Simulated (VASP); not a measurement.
# Electron bands of AgCl, by element

AgCl, cubic, space group Fm3̄m (No. 225); a = 5.350 Å. Computed with LDA in VASP (7 × 7 × 7 k-points). The size of the dots shows how much of each state lies on each element, as shares of the weight projected on atoms.

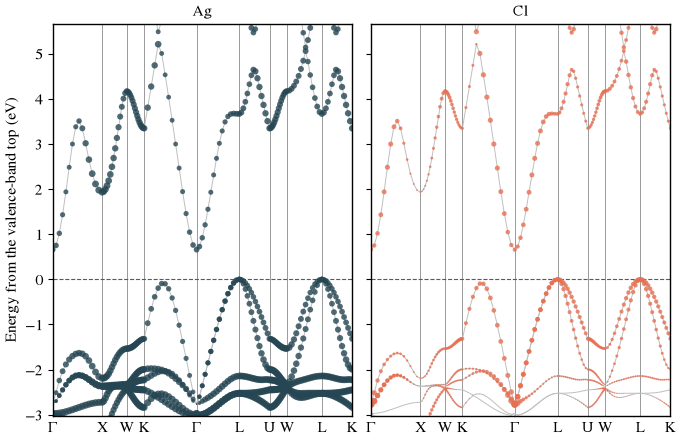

At the valence-band top, at L, 58 % of the weight lies on Ag and 42 % on Cl. At the conduction-band bottom, at Γ, 65 % of the weight lies on Ag and 35 % on Cl. On the lines shown, the highest filled state is at L, the lowest empty one at Γ. That makes an indirect gap of 0.65 eV. Vertical transitions start at 3.17 eV, between Γ and K (about 13 % of the way from Γ). Gaps from LDA tend to fall short of measured ones, often by a third or more. The run leaves out spin–orbit coupling, which splits some of these bands by up to a few tenths of an eV.

Run time: 72 s on 2 MPI ranks of AMD EPYC 7R43 (Zen 3), shared host (VASP, SCF and bands, LDA, AgCl, 2 atoms, k-mesh 7×7×7, cutoff 400 eV).
